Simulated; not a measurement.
Run report: Ti16Pt, geometry relaxation (part 1 of 5)

Ti16Pt (slab, 17 atoms in the cell), computed with DFT PBE, scalar-relativistic, plane waves, PAW, spin-polarised.

The structure derives from an entry of the Crystallography Open Database. The input holds or restrains some coordinates. Forces given for the steps count only the free coordinates. It belongs to a series of runs on one base structure; here: Pt at a hollow Ti-Ti-Ti site, atoms relaxed. Figures and captions count atoms from 1; the log counts them from 0 in places.

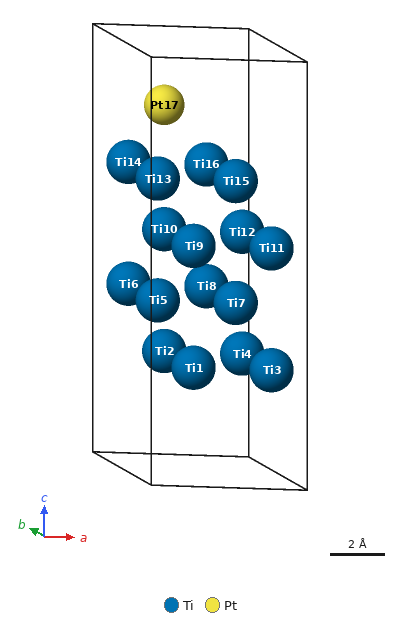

*The starting structure (spheres-only view of the cell of the calculation, with the vacuum cut short, seen slightly off an axis; atoms are numbered from 1 in the order of the input). An atom can appear more than once, as a periodic image.*

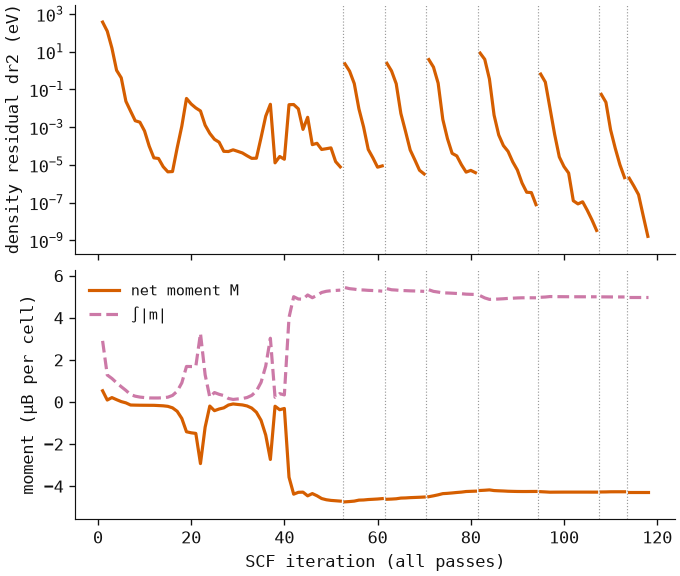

*Convergence of the self-consistent field: density residual dr2 and magnetic moment against the SCF iteration. The dotted lines part the SCF passes of the relaxation: geometry steps, rejected trials and re-solves on a re-selected basis.*

The 8 passes take 5 to 52 iterations each, 118 in all. The net moment goes from 0.5 to −4.3 μB per cell.

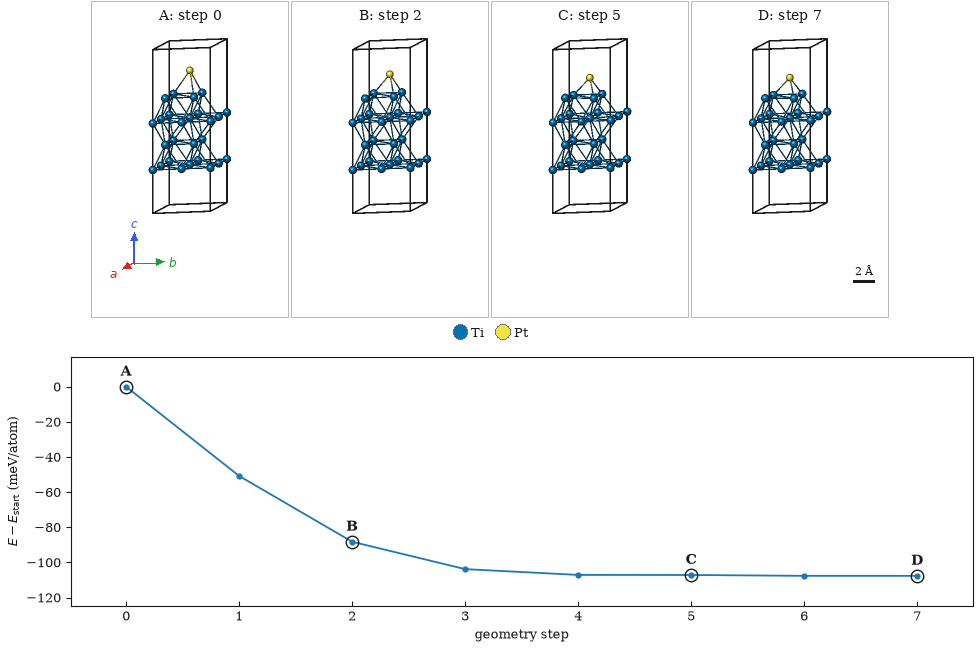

*Frames of the restrained relaxation (ball-and-stick view of the cell of the calculation, with the vacuum cut short (origin shifted), seen slightly off an axis) above the curves, on which the letters mark them (the first geometry is step 0 here and step 1 in the log).*

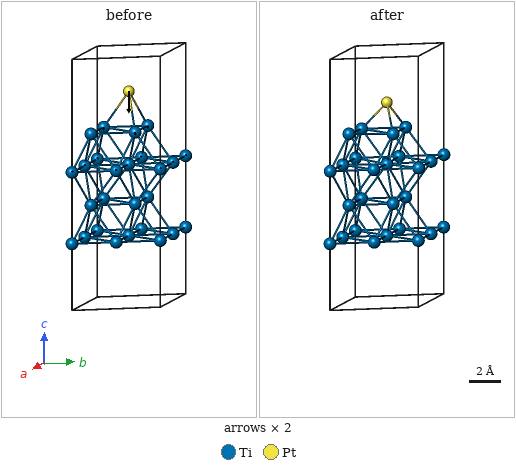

*Before (left) and after (right) the restrained relaxation, at one scale (ball-and-stick view of the cell of the calculation, with the vacuum cut short (origin shifted), seen slightly off an axis). The black arrows give the displacements, magnified 2 times.*

Over 7 geometry steps the energy falls by 108 meV per atom. Largest force component: 3.9 eV/Å at the start, 0.016 eV/Å at the end. The atom that moves furthest is Pt17 (0.73 Å). Largest moves by element: Pt 0.73 Å, Ti 0.11 Å. The cell doesn't change. Distances before and after: Ti13–Pt17 2.976 → 2.487 Å, Ti11–Ti13 2.897 → 2.765 Å, Ti10–Ti13 2.897 → 2.812 Å, Ti11–Ti15 2.897 → 2.826 Å. Among the angles that change: Ti13–Pt17–Ti14 59.4° → 72.7°. (Atoms are counted from 1 in the order of the input.)

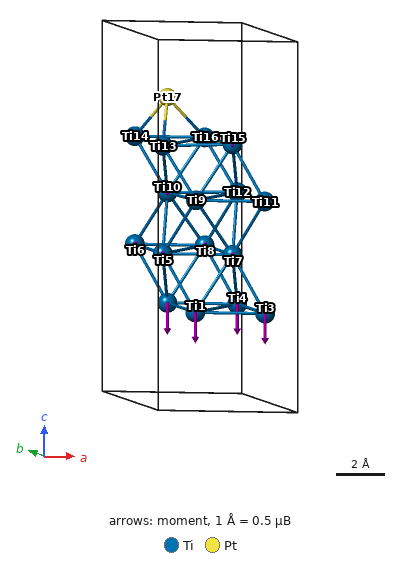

*Magnetic moments of the sites as pink arrows (ball-and-stick view of the cell of the calculation, with the vacuum cut short, seen slightly off an axis; atoms are numbered from 1 in the order of the input); small moments hardly show. The run is collinear, so the axis drawn is arbitrary.*

Site moments: Ti2 (−0.68 μB); Ti1, Ti3, Ti4 (−0.66 μB); Ti10, Ti15 (−0.07 μB); Ti5, Ti6, Ti8 (0.07 μB); Ti7 (0.06 μB). They are counted near the atoms and needn't add up to the moment of the cell.

The input and output of the run follow.

**Input file**
```yaml
crystal:
  lattice:
    - [5.89999572, 0.0, 0.0]
    - [-2.94999786, 5.10954618, 0.0]
    - [0.0, 0.0, 27.469000193]
  atoms:
    - { symbol: Ti, position: [0.333333335, 0.166666665, 0.3276420669] }
    - { symbol: Ti, position: [0.333333335, 0.666666665, 0.3276420669] }
    - { symbol: Ti, position: [0.833333335, 0.166666665, 0.3276420669] }
    - { symbol: Ti, position: [0.833333335, 0.666666665, 0.3276420669] }
    - { symbol: Ti, position: [0.166666665, 0.333333335, 0.4129382177] }
    - { symbol: Ti, position: [0.166666665, 0.833333335, 0.4129382177] }
    - { symbol: Ti, position: [0.666666665, 0.333333335, 0.4129382177] }
    - { symbol: Ti, position: [0.666666665, 0.833333335, 0.4129382177] }
    - { symbol: Ti, position: [0.333333335, 0.166666665, 0.4982343775] }
    - { symbol: Ti, position: [0.333333335, 0.666666665, 0.4982343775] }
    - { symbol: Ti, position: [0.833333335, 0.166666665, 0.4982343775] }
    - { symbol: Ti, position: [0.833333335, 0.666666665, 0.4982343775] }
    - { symbol: Ti, position: [0.166666665, 0.333333335, 0.5835305282] }
    - { symbol: Ti, position: [0.166666665, 0.833333335, 0.5835305282] }
    - { symbol: Ti, position: [0.666666665, 0.333333335, 0.5835305282] }
    - { symbol: Ti, position: [0.666666665, 0.833333335, 0.5835305282] }
    - { symbol: Pt, position: [0.3333333317, 0.6666666683, 0.6723579331], spin: 2.0 }
basis:
  ecutwfc: 420.0
  fft_grid_basis: typed
kpoints:
  mp_grid: { grid: [6, 6, 1] }
hamiltonian:
  xc: pbe
  pseudopotentials: { kind: paw }
scf:
  occupations: { method: gaussian, width: 0.1 }
output:
  forces: true
  eigenvalues: true
  populations: true
efield:
  axis: 3
  dipole_correction: true
  ramp_width: 0.04
magnetization:
  spin_polarized: true
relax:
  adjacent_minimum: "off"
  f_tol: 0.04
  max_steps: 40
  constraints: [{ sites: [0, 1, 2, 3, 4, 5, 6, 7] }]
```

Command:
```bash
dft run input.yaml --threads 4 --pin off --max-ram 8847MiB --backend cpu --events-out ev --progress --plain --runs-dir out
```

**Output**
```
Engine: dft, x86_64-unknown-linux-gnu
Pseudopotentials: kind: paw
Pseudopotential: Ti, paw, valence charge 12, recommended cutoff 420 eV (normal), Ti.paw
Pseudopotential: Pt, paw, valence charge 18, recommended cutoff 420 eV (normal), Pt.paw
Functional definition: PBE
  parameter kappa = 0.804
  parameter beta = 0.06672455060314922
  exchange = pbe_x(kappa = kappa, mu = beta*pi^2/3)
  correlation = pbe_c(beta = beta)
Crystal: 17 atoms, lattice volume = 828.089 Å³
Basis set: ecut = 420 eV, 16075 PW (Γ), exchange–correlation on 80×80×384 points (8 copies of the dense FFT grid, shifted against one another)
Bands: 128, of which v1, the nominal top of the filled ones, is band 105 counted from 1 (104 counted from 0)
Symmetry: 6 space group operations
k-points: 7 of 36 (time reversal used)
Non-local potential: Ti, projectors of the file, l = 0: 3, l = 1: 2, l = 2: 3, l = 3: 1
Non-local potential: Pt, projectors of the file, l = 0: 3, l = 1: 2, l = 2: 2, l = 3: 1
PAW form: soft (Blöchl's): semilocal exchange-correlation on the pseudo side does not see the compensation charge
PAW one-centre angular grid: Ti, 590 points (default); XC on 64 Gauss nodes
PAW one-centre angular grid: Pt, 590 points (default); XC on 64 Gauss nodes
Initial density: superposition of atomic densities (neutral atoms: chi_scale 0, normalization atom)
Starting moments: Σ|m| = 2 μB on 1 of 17 sites
Initial wavefunctions: pseudopotential atomic-orbital guess
Functional: x = pbe(κ = 0.804, μ = 0.2195149727645171), c = pbe(β = 0.06672455060314922)
```

Timing: the PBE relaxation behind this (17 atoms in its input) took 4.9 min (wall time) on 4 threads of Intel Xeon 6975P-C (Granite Rapids), with a peak memory of 2.9 GiB. The host was shared with other jobs. The program was a development build.
